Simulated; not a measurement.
# Relaxation around Ti on the Al site in AlAs

Ti on the Al site in AlAs, a crystal with space group F4̄3m: neutral, in a supercell of 54 atoms whose total spin moment was set to 1 μB. The atoms were relaxed with r²SCAN.

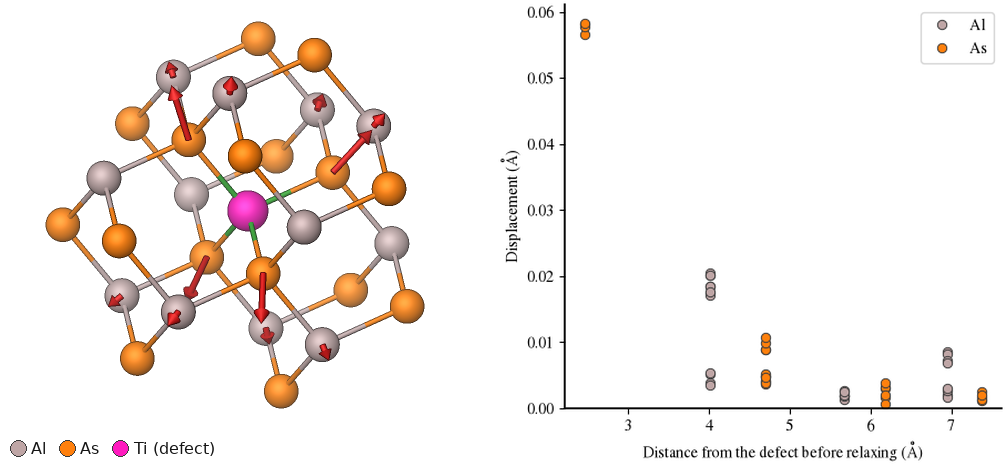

Left: the surroundings of the defect before relaxing, with arrows 26 times as long as the displacements. Right: how far each other atom moves.

The nearest neighbours of the Ti atom are four As. Their distance from it grows from 2.46 to 2.51 Å on average. The largest displacement of another atom is 0.06 Å; beyond 6.0 Å, half the shortest distance between a defect and its periodic image, no atom moves by more than 0.01 Å.

The run (relaxation of atoms, r2SCAN, spin-polarised, TiAl26As27, 54 atoms, k-mesh 2×2×2, cutoff 500 eV) took 25 min on 4 threads of Intel Xeon Platinum 8259CL at 2.50GHz (Skylake/Cascade Lake), shared host.
